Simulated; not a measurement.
# H_i (antibonding, by C) (+1) in a 128-atom cell of C (Fd-3m)

How does the lattice of C (Fd-3m) respond to H_i (antibonding, by C) at charge +1, and which states lie at the filling edge? The model is a cell of 128 host atoms with 1 H put in.

Program: an electronic-structure code. Level of theory: plane-wave PAW DFT, PBEsol; relaxation and single points of a defect supercell at fixed charge in a uniform background. Results are calculated unless marked as measured.

### 1. Starting point

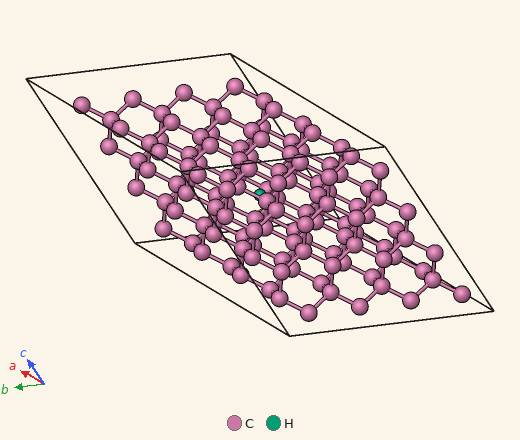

The starting structure, seen from a free direction (carbon pink, hydrogen teal).

The cell holds 129 atoms: 128 C and 1 H. Its edges and angles: a = 10.052 Å, b = 10.052 Å, c = 10.052 Å, α = 60.0°, β = 60.0°, γ = 60.0°. It derives from C (space group Fd-3m). Nearest the centre at fractional (0.634, 0.455, 0.455): H129 at 0.00 Å, C85 at 1.10 Å, C86 at 1.57 Å, C78 at 1.57 Å, C84 at 1.57 Å, C117 at 1.74 Å, C115 at 1.74 Å, C109 at 1.74 Å. The cell carries charge +1.

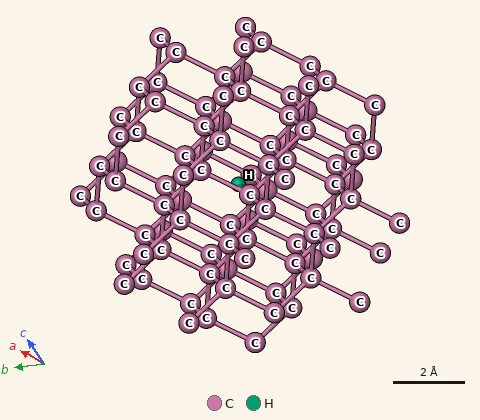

The atoms within 5 Å of the centre.

Known beforehand: the electronic dielectric constant, 5.87, and the static one, 5.87, from a response run on this crystal (DFPT, PBEsol) at that run's own cell.

The cell's shortest repeat is 10.1 Å.

### 2. Relaxation, PBEsol

Each atom starts 0.05 Å or so off its site in a random direction: a symmetric start keeps its symmetry, and would miss off-centre moves and Jahn–Teller distortions. Forces are taken at one point at (¼, ¼, ¼). The cell holds 1 electron fewer than the neutral one, with a uniform background that keeps it neutral on the whole.

Input file qp1.relax/input.yaml:

```yaml
crystal:
  lattice:
    - [0.0, 7.107606, 7.107606]
    - [7.107606, 0.0, 7.107606]
    - [7.107606, 7.107606, 0.0]
  atoms:
    - { symbol: C, position: [0.0, 0.0, 0.0] }
    - { symbol: C, position: [0.0625, 0.0625, 0.0625] }
[... 8 atom lines left out ...]
    - { symbol: C, position: [0.0, 0.25, 0.25] }
    - { symbol: C, position: [0.0625, 0.3125, 0.3125] }
    - { symbol: C, position: [0.0, 0.25, 0.5] }
[... 5 atom lines left out ...]
    - { symbol: C, position: [0.0, 0.5, 0.25] }
[... 26 atom lines left out ...]
    - { symbol: C, position: [0.3125, 0.3125, 0.5625] }
[... 1 atom line left out ...]
    - { symbol: C, position: [0.3125, 0.3125, 0.8125] }
[... 3 atom lines left out ...]
    - { symbol: C, position: [0.3125, 0.5625, 0.3125] }
    - { symbol: C, position: [0.25, 0.5, 0.5] }
    - { symbol: C, position: [0.3125, 0.5625, 0.5625] }
    - { symbol: C, position: [0.25, 0.5, 0.75] }
    - { symbol: C, position: [0.3125, 0.5625, 0.8125] }
[... 3 atom lines left out ...]
    - { symbol: C, position: [0.3125, 0.8125, 0.3125] }
    - { symbol: C, position: [0.25, 0.75, 0.5] }
    - { symbol: C, position: [0.3125, 0.8125, 0.5625] }
[... 9 atom lines left out ...]
    - { symbol: C, position: [0.5625, 0.0625, 0.8125] }
[... 3 atom lines left out ...]
    - { symbol: C, position: [0.5625, 0.3125, 0.3125] }
    - { symbol: C, position: [0.5, 0.25, 0.5] }
    - { symbol: C, position: [0.5625, 0.3125, 0.5625] }
    - { symbol: C, position: [0.5, 0.25, 0.75] }
    - { symbol: C, position: [0.5625, 0.3125, 0.8125] }
[... 1 atom line left out ...]
    - { symbol: C, position: [0.5625, 0.5625, 0.0625] }
    - { symbol: C, position: [0.5, 0.5, 0.25] }
    - { symbol: C, position: [0.5625, 0.5625, 0.3125] }
    - { symbol: C, position: [0.5, 0.5, 0.5] }
    - { symbol: C, position: [0.5625, 0.5625, 0.5625] }
    - { symbol: C, position: [0.5, 0.5, 0.75] }
    - { symbol: C, position: [0.5625, 0.5625, 0.8125] }
[... 1 atom line left out ...]
    - { symbol: C, position: [0.5625, 0.8125, 0.0625] }
    - { symbol: C, position: [0.5, 0.75, 0.25] }
    - { symbol: C, position: [0.5625, 0.8125, 0.3125] }
    - { symbol: C, position: [0.5, 0.75, 0.5] }
    - { symbol: C, position: [0.5625, 0.8125, 0.5625] }
[... 7 atom lines left out ...]
    - { symbol: C, position: [0.8125, 0.0625, 0.5625] }
[... 4 atom lines left out ...]
    - { symbol: C, position: [0.75, 0.25, 0.25] }
    - { symbol: C, position: [0.8125, 0.3125, 0.3125] }
    - { symbol: C, position: [0.75, 0.25, 0.5] }
    - { symbol: C, position: [0.8125, 0.3125, 0.5625] }
    - { symbol: C, position: [0.75, 0.25, 0.75] }
[... 2 atom lines left out ...]
    - { symbol: C, position: [0.8125, 0.5625, 0.0625] }
    - { symbol: C, position: [0.75, 0.5, 0.25] }
    - { symbol: C, position: [0.8125, 0.5625, 0.3125] }
    - { symbol: C, position: [0.75, 0.5, 0.5] }
    - { symbol: C, position: [0.8125, 0.5625, 0.5625] }
[... 4 atom lines left out ...]
    - { symbol: C, position: [0.75, 0.75, 0.25] }
[... 5 atom lines left out ...]
    - { symbol: H, position: [0.634029, 0.455324, 0.455324] }
  host:
    repeats: [4, 4, 4]
    atoms:
      - { symbol: C, position: [0.0, 0.0, 0.0] }
      - { symbol: C, position: [0.25, 0.25, 0.25] }
total_charge: 1
basis:
  ecutwfc: 420
  xc_grid: 2
hamiltonian:
  xc: pbesol
kpoints:
  mp_grid: { grid: [1, 1, 1], shift: [0.25, 0.25, 0.25] }
scf:
  occupations: { method: fixed }
  max_iter: 60
output:
  forces: true
  charged_corrections:
    epsilon: 5.87
    static_epsilon: 5.87
    defect_position: [0.634029, 0.455324, 0.455324]
relax:
  f_tol: 0.02
  max_steps: 80
  random_displacement: { amplitude: 0.05, seed: 638 }
checkpoint:
  write: "../qp1.relax.run"
  compress: false
  write_wavefunctions: true
  write_every: 100000
```

Run with:

```sh
$ dft run input.yaml --threads 8 --pin off --max-ram 22609MiB --backend cpu --events-out ev --progress --plain --runs-dir out
```

Numbers of over 12 decimals in the logs are rounded to 6 here.

Output:

```text
[... repeated set-up lines and file paths are left out, and long positions are rounded to six places ...]
Engine: dft, aarch64-unknown-linux-gnu
Pseudopotentials: kind: paw
Pseudopotential: C, paw, valence charge 4, recommended cutoff 420 eV (normal), C.paw
Pseudopotential: H, paw, valence charge 1, recommended cutoff 420 eV (normal), H.paw
Functional definition: PBEsol
  exchange = pbesol_x
  correlation = pbesol_c
Crystal: 129 atoms, lattice volume = 718.125 Å³
Basis set: ecut = 420 eV, 14163 PW (Γ), exchange–correlation on 144×144×144 points (8 copies of the dense FFT grid, shifted against one another)
Bands: 385, of which v1, the nominal top of the filled ones, is band 256 counted from 1 (255 counted from 0)
Symmetry: 1 space group operations
k-points: 1
Non-local potential: C, projectors of the file, l = 0: 2, l = 1: 2, l = 2: 1
Non-local potential: H, projectors of the file, l = 0: 2, l = 1: 1
PAW form: soft (Blöchl's): semilocal exchange-correlation on the pseudo side does not see the compensation charge
PAW frozen core: C, regenerated for the run's functional, and the local potential with it (the file was generated under x = pbe(κ = 0.804, μ = 0.219515), c = pbe(β = 0.066725))
PAW one-centre angular grid: C, 110 points (default); XC on 64 Gauss nodes
PAW one-centre angular grid: H, 110 points (default); XC on 64 Gauss nodes
Initial density: superposition of atomic densities (neutral atoms scaled as one to the charged cell's electrons: chi_scale 0, normalization atom), corrected by the library's trained network
Initial wavefunctions: pseudopotential atomic-orbital guess
Functional: x = pbesol(κ = 0.804, μ = 0.123457), c = pbesol(β = 0.046)
SCF iter   1: F=—  HF=-31587.095934 eV  |F-HF|=—  |Δ(HF+E_count)|=         —  Δρ=6.56e-3  dr2=4.54e-1  ethr=1.77e-3  ⟨swp⟩=5.0  Hψ=1304  notcnv=0  defer=124
preconditioner: auto → Resta (q_TF=auto, 2.579 Å⁻¹)  ε∞=4.4  [insulator: Δε(μ)=2.261 eV  Ē_g=17.071 eV  n_scr=180 (ndim 8)  ℏωp=31.4 eV  f_vac=0.000  ε∞_Penn≈4.4]
SCF iter   2: F=—  HF=-31587.001626 eV  |F-HF|=—  |Δ(HF+E_count)|=   9.43e-2  Δρ=3.47e-3  dr2=8.80e-2  ethr=8.87e-5  ⟨swp⟩=4.0  Hψ=551  notcnv=0  defer=127
SCF iter   3: F=—  HF=-31586.979482 eV  |F-HF|=—  |Δ(HF+E_count)|=   2.21e-2  Δρ=7.65e-4  dr2=2.95e-3  ethr=1.72e-5  ⟨swp⟩=3.0  Hψ=521  notcnv=0  defer=127
SCF iter   4: F=—  HF=-31586.978414 eV  |F-HF|=—  |Δ(HF+E_count)|=   1.07e-3  Δρ=1.52e-4  dr2=1.20e-4  ethr=5.76e-7  ⟨swp⟩=2.0  Hψ=642  notcnv=0  defer=127
iter 5 did not close the SCF: its close was put off for the readings that it lacked (scf_convergence_deferred on its scf_iter line)
SCF iter   5: F=-31586.978433 eV  HF=-31586.978431 eV  |F-HF|=1.81e-6  |Δ(HF+E_count)|=   1.75e-5  Δρ=4.56e-5  dr2=8.50e-6  ethr=2.34e-8  ⟨swp⟩=2.0  Hψ=517  notcnv=0  defer=127
SCF iter   6: F=-31586.978435 eV  HF=-31586.978435 eV  |F-HF|=8.83e-8  |Δ(HF+E_count)|=   3.60e-6  Δρ=7.91e-6  dr2=3.35e-7  ethr=1.66e-9  ⟨swp⟩=2.0  Hψ=913  notcnv=0
SCF 1 converged in 6 iterations: F = -31586.978435 eV  dr2 = 3.35e-7
  greatest PAW one-centre occupation: 0.654 electrons in one spin orbital (limit 2), on the C atom at site 2 (counted from 0), in its partial waves of l = 0
relax step   1: F+E_penalty+E_count = -31586.97843487 eV  Δ(F+E_penalty+E_count) = +0.000e0 eV  max|allowed force component| = 3.591e0 eV/Å  Δτ_max = 0.0000 Å  (6 SCF iters, dr2 threshold 1.00e-5 eV, accepted)
[... the SCF cycles and remarks between the steps are left out from here to the last step ...]
relax step   2: F+E_penalty+E_count = -31592.99900828 eV  Δ(F+E_penalty+E_count) = -6.021e0 eV  max|allowed force component| = 1.996e0 eV/Å  Δτ_max = 0.0711 Å  (5 SCF iters, dr2 threshold 1.00e-4 eV, accepted)
relax step   3: F+E_penalty+E_count = -31594.40750056 eV  Δ(F+E_penalty+E_count) = -1.408e0 eV  max|allowed force component| = 8.632e-1 eV/Å  Δτ_max = 0.2000 Å  (5 SCF iters, dr2 threshold 1.00e-4 eV, accepted)
relax step   4: F+E_penalty+E_count = -31594.71293342 eV  Δ(F+E_penalty+E_count) = -3.054e-1 eV  max|allowed force component| = 1.097e0 eV/Å  Δτ_max = 0.2000 Å  (4 SCF iters, dr2 threshold 1.00e-4 eV, accepted)
relax step   5: F+E_penalty+E_count = -31594.67434753 eV  Δ(F+E_penalty+E_count) = +3.859e-2 eV  max|allowed force component| = 2.957e0 eV/Å  Δτ_max = 0.1932 Å  (5 SCF iters, dr2 threshold 1.00e-4 eV, rejected (line search))
relax step   6: F+E_penalty+E_count = -31594.82224265 eV  Δ(F+E_penalty+E_count) = -1.093e-1 eV  max|allowed force component| = 3.346e-1 eV/Å  Δτ_max = 0.0966 Å  (6 SCF iters, accepted)
relax step   7: F+E_penalty+E_count = -31594.85697927 eV  Δ(F+E_penalty+E_count) = -3.474e-2 eV  max|allowed force component| = 4.355e-1 eV/Å  Δτ_max = 0.1000 Å  (5 SCF iters, dr2 threshold 1.04e-5 eV, accepted)
relax step   8: F+E_penalty+E_count = -31594.85565139 eV  Δ(F+E_penalty+E_count) = +1.328e-3 eV  max|allowed force component| = 7.941e-1 eV/Å  Δτ_max = 0.1012 Å  (4 SCF iters, dr2 threshold 1.77e-5 eV, rejected (line search))
relax step   9: F+E_penalty+E_count = -31594.87235690 eV  Δ(F+E_penalty+E_count) = -1.538e-2 eV  max|allowed force component| = 1.044e-1 eV/Å  Δτ_max = 0.0506 Å  (6 SCF iters, accepted)
relax step  10: F+E_penalty+E_count = -31594.87614285 eV  Δ(F+E_penalty+E_count) = -3.786e-3 eV  max|allowed force component| = 3.904e-2 eV/Å  Δτ_max = 0.0750 Å  (5 SCF iters, dr2 threshold 6.81e-7 eV, accepted)
relax step  11: F+E_penalty+E_count = -31594.87710826 eV  Δ(F+E_penalty+E_count) = -9.654e-4 eV  max|allowed force component| = 5.144e-2 eV/Å  Δτ_max = 0.0652 Å  (5 SCF iters, accepted)
relax step  12: F+E_penalty+E_count = -31594.87781121 eV  Δ(F+E_penalty+E_count) = -7.030e-4 eV  max|allowed force component| = 9.212e-2 eV/Å  Δτ_max = 0.0797 Å  (5 SCF iters, accepted)
relax step  13: F+E_penalty+E_count = -31594.88091784 eV  Δ(F+E_penalty+E_count) = -3.107e-3 eV  max|allowed force component| = 2.660e-2 eV/Å  Δτ_max = 0.0977 Å  (4 SCF iters, dr2 threshold 8.49e-6 eV, accepted)
SCF iter   1: F=—  HF=-31594.882157 eV  |F-HF|=—  |Δ(HF+E_count)|=         —  Δρ=5.39e-4  dr2=8.59e-4  ethr=1.46e-6  ⟨swp⟩=5.0  Hψ=728  notcnv=0  defer=127
SCF iter   2: F=—  HF=-31594.882029 eV  |F-HF|=—  |Δ(HF+E_count)|=   1.28e-4  Δρ=2.91e-4  dr2=2.34e-4  ethr=1.68e-7  ⟨swp⟩=2.0  Hψ=394  notcnv=0  defer=126
SCF iter   3: F=—  HF=-31594.882045 eV  |F-HF|=—  |Δ(HF+E_count)|=   1.65e-5  Δρ=2.54e-5  dr2=3.76e-6  ethr=4.57e-8  ⟨swp⟩=2.0  Hψ=512  notcnv=0  defer=123
SCF iter   4: F=—  HF=-31594.881208 eV  |F-HF|=—  |Δ(HF+E_count)|=   8.37e-4  Δρ=6.16e-6  dr2=1.43e-7  ethr=7.35e-10  ⟨swp⟩=2.0  Hψ=519  notcnv=0  defer=122
SCF iter   5: F=-31594.881208 eV  HF=-31594.881208 eV  |F-HF|=4.41e-9  |Δ(HF+E_count)|=   2.30e-8  Δρ=1.41e-6  dr2=1.10e-8  ethr=1.95e-11  ⟨swp⟩=4.0  Hψ=902  notcnv=0
SCF 14 converged in 5 iterations: F = -31594.881208 eV  dr2 = 1.10e-8
relax step  14: F+E_penalty+E_count = -31594.88120787 eV  Δ(F+E_penalty+E_count) = -2.900e-4 eV  max|allowed force component| = 9.646e-3 eV/Å  Δτ_max = 0.0257 Å  (5 SCF iters, accepted)
NSCF: frozen V_eff on 1 k-points
the band table was solved once a step of the walk had ended and its energy, with any forces and stress, was formed, with the checks that follow a solve (1741 applications of the Hamiltonian). They found nothing against the state; [...]
SCF converged after 5 iterations
Free energy (F): -31594.881208 eV
Harris-Foulkes:  -31594.881208 eV  (|F-HF|=4.41e-9)
Internal energy: -31594.881208 eV  (E = F + TS)
E sigma→0 (E₀):  -31594.881208 eV
Fermi energy:    13.314918 eV
--- Per-component energies (eV) ---
  E_band       = 2269.373616
  E_kinetic    = 11838.757160
  E_local      = -7755.213580  (includes V_loc(G=0)·N_el)
  E_nonlocal   = 3421.919478
  E_hartree    = 1681.613415
  E_xc         = -6201.721190
  E_vxc        = -7723.086378  (∫ρ·V_xc dr)
  E_paw        = -12209.037991  (= ΣΔE_a)
  E_vpaw       = -876.229765  (= ΣTr[D̂ρ^β])
  E_aug_tail   = -0.000207  (compensation charges beyond the density's cutoff)
  E_ewald      = -22373.899157
  E_core_change = 2.700865  (= ΣΔE_core)
  E_smearing   = -0.000000  (= −TS)
  E_closure    = -0.000000  (closes the sum)
  E_deformation_potential = 21.845256  (in the stress; not in F)
  Σ components = -31594.881208   (vs F -31594.881208, Δ=0.00e0)
--- Forces (eV/Å), atoms counted from 1 ---
  atom   1  C      0.00022329    -0.00470478    -0.00523785
  atom   2  C     -0.00043886     0.00467351     0.00560073
  [... 75 atoms left out ...]
  atom  78  C     -0.00450775    -0.00092463     0.00355206
  [... 5 atoms left out ...]
  atom  84  C     -0.00740060    -0.00113108     0.00095297
  atom  85  C      0.00124953    -0.00123746     0.00225737
  atom  86  C     -0.00091923     0.00148078     0.00265318
  [... 22 atoms left out ...]
  atom 109  C      0.00139337    -0.00462448    -0.00553827
  atom 110  C     -0.00333451     0.00587421     0.00697735
  [... 4 atoms left out ...]
  atom 115  C      0.00398061    -0.00091222    -0.00790516
  atom 116  C     -0.00344659     0.00142030     0.00491612
  atom 117  C      0.00876980    -0.00085256    -0.00418986
  [... 11 atoms left out ...]
  atom 129  H      0.00223205    -0.00268234    -0.00151260
  max |Σ_I F_I| component: 6.58e-6 eV/Å
--- Charged-cell corrections in eV (Makov–Payne, q = +1.000 e, ε = 5.870) ---
  F (periodic)     = -31594.881208  (uncorrected; the corrections below are reported, never added to it)
  E_corr1          = +0.395600  (monopole, q²α_M/2εL)
  F Makov-Payne    = -31594.485608  (F + E_corr1; no measured alignment; for a localised charge, not one spread in a band: unchecked)
  no potential alignment in this run, which stands beside a crystal: run the host's input off dft write-host-input, and read the two finished runs by dft place-levels (neither reads a slab, a wire or a sheet, whose cell leaves a vacuum)
--- Band table (eV) ---
  k-point 0: bands = ["-8.1821", "-7.3511", "-6.8991", "-6.6077", [... 377 left out ...] "24.4314", "24.4540", "24.5116", "24.5429"]
--- Relaxed structure (14 steps of the walk, 12 accepted, 0 SCFs on fresh bases) ---
  F+E_penalty+E_count = -31594.88120787 eV   max|allowed force component| = 9.646e-3 eV/Å
  atoms:
    - { symbol: C, position: [0.001275, -0.000233, -0.001245] }
    - { symbol: C, position: [0.063796, 0.062306, 0.061305] }
    [... 75 atoms left out ...]
    - { symbol: C, position: [0.562179, 0.306335, 0.560625] }
    [... 5 atoms left out ...]
    - { symbol: C, position: [0.562882, 0.562350, 0.307751] }
    - { symbol: C, position: [0.491575, 0.493251, 0.489640] }
    - { symbol: C, position: [0.570268, 0.572003, 0.570456] }
    [... 22 atoms left out ...]
    - { symbol: C, position: [0.751235, 0.249397, 0.497983] }
    - { symbol: C, position: [0.814169, 0.312346, 0.562084] }
    [... 4 atoms left out ...]
    - { symbol: C, position: [0.750970, 0.499242, 0.249512] }
    - { symbol: C, position: [0.813831, 0.563253, 0.311546] }
    - { symbol: C, position: [0.757294, 0.501374, 0.499443] }
    [... 11 atoms left out ...]
    - { symbol: H, position: [0.594143, 0.470019, 0.529486] }
```

The job ended after 3.5 min (8 threads of Arm Neoverse V2, shared host; peak memory 1.9 GiB).

Step by step:

```
step  energy less that of the first step (eV)  largest force component (eV/Å)
   1                                   0.0000                          3.5912
   2                                  -6.0206                          1.9964
   3                                  -7.4291                          0.8632
   4                                  -7.7345                          1.0965
   5                                  -7.6959                          2.9568
   6                                  -7.8438                          0.3346
   7                                  -7.8785                          0.4355
   8                                  -7.8772                          0.7941
   9                                  -7.8939                          0.1044
  10                                  -7.8977                          0.0390
  11                                  -7.8987                          0.0514
  12                                  -7.8994                          0.0921
  13                                  -7.9025                          0.0266
  14                                  -7.9028                          0.0096
```

Relaxation steps 5, 8 were tried and not accepted.

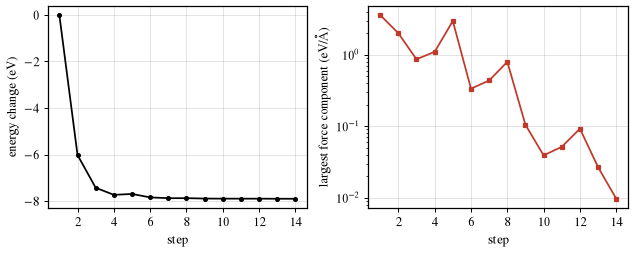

Energy and largest force along the relaxation.

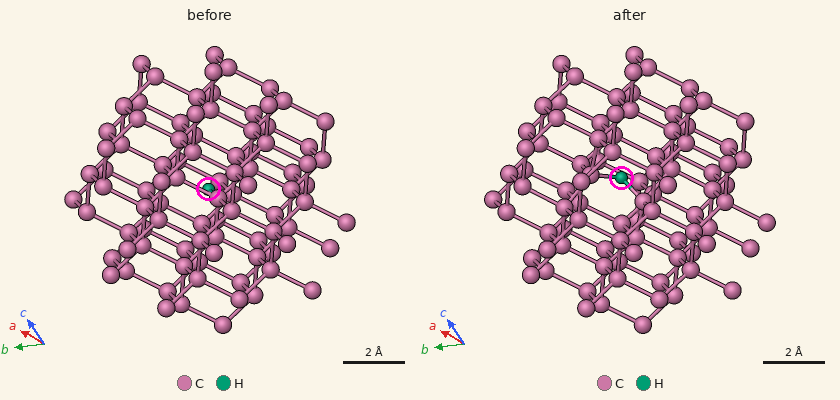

Before and after: the atoms that start within 5 Å of the centre. H129, which moves most, is ringed if it is among them.

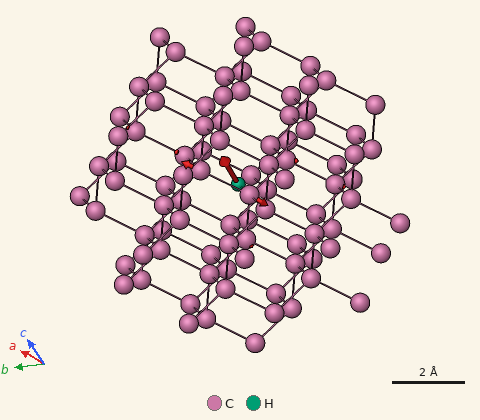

Displacements in the relaxation from the typed sites near the centre, exaggerated, the mean shift taken out; the longest in the cell stands for 0.71 Å.

The atoms that moved most (Å, from the sites as typed, ahead of the random displacement, the mean shift of all atoms taken out):

| atom | dx | dy | dz | length |
| --- | --- | --- | --- | --- |
| H129 | 0.637 | 0.241 | -0.185 | 0.706 |
| C85 | -0.116 | -0.136 | -0.114 | 0.212 |
| C86 | 0.129 | 0.109 | 0.117 | 0.206 |
| C78 | -0.052 | -0.018 | -0.052 | 0.076 |
| C117 | 0.011 | 0.045 | 0.055 | 0.073 |
| C77 | -0.037 | -0.018 | -0.030 | 0.050 |
| C118 | 0.011 | 0.030 | 0.033 | 0.046 |
| C84 | -0.030 | -0.033 | -0.005 | 0.045 |

The largest force component ends at 0.0096 eV/Å, within the tolerance of 0.02 eV/Å. The energy fell by 7.90 eV, counted from the randomly displaced start.

Neighbours of H129 at the end:

```csv
atom,distance (Å)
C86,1.164
C85,1.165
C117,1.675
C78,1.680
C110,2.052
C109,2.052
C84,2.066
C87,2.072
```

Among the atoms that came to bonding distance: C86–H129 1.16 Å (from 1.57).

[end of part 1 of 2]

[Logs are printed without paths, hosts, clocks, repeated set-up lines and the standing remarks that a program may print on its own settings, such as how far it seeks lower states.]

[Hosts, paths, dates, database ids (printed as entryN), source tags and the programs' standing remarks are cut or masked in the printed files.]

[A defect's name tells the site on which it was built; relaxed atoms can leave that site.]

[For some hosts the program warned that the k-mesh of the response run may be too coarse for force constants and the static dielectric constant; such warnings are not shown here.]
